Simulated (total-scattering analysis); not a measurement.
# Cooling Si: from the melt to an amorphous solid

Shown are two simulated samples of Si that differ in temperature. The method: classical molecular dynamics, modified Tersoff potential (Kumagai, Izumi, Hara and Sakai, Comput. Mater. Sci. 39, 457 (2007)). Each curve is an average over some 8 ps. The melt was made from a random start and cooled at 50 K/ps.

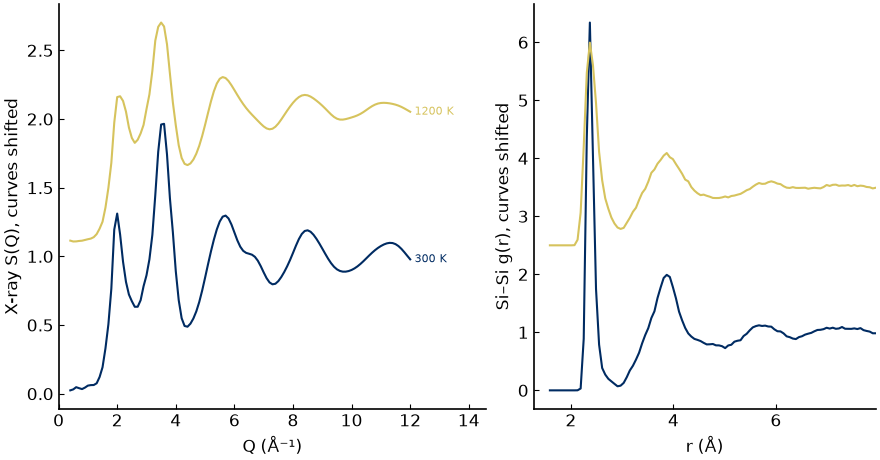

```
temperature (K)  density (g/cm³)  highest peak of S(Q) (Å⁻¹)  S there  Si–Si distance (Å)  Si around Si up to 3 Å
            300             2.38                        3.55     2.00                2.36                     4.3
           1200             2.42                        3.53     1.64                2.38                     4.7
```

On cooling from 1200 to 300 K the highest peak of S(Q) grows from 1.64 to 2.00: the colder the sample, the sharper its local order. The hottest sample is 1.8 % more dense than the coldest. At 300 K the atoms hardly diffuse any more, yet the curve still looks like a liquid's: broad waves and no sharp lines. That is what marks an amorphous solid. So fast a quench leaves no time for crystals; at ordinary rates they may well form.

Measured cost: 4.2 min on 1 thread of Arm Neoverse V2, shared host (LAMMPS, dynamics of 91728 steps in all, Si, 600 atoms).
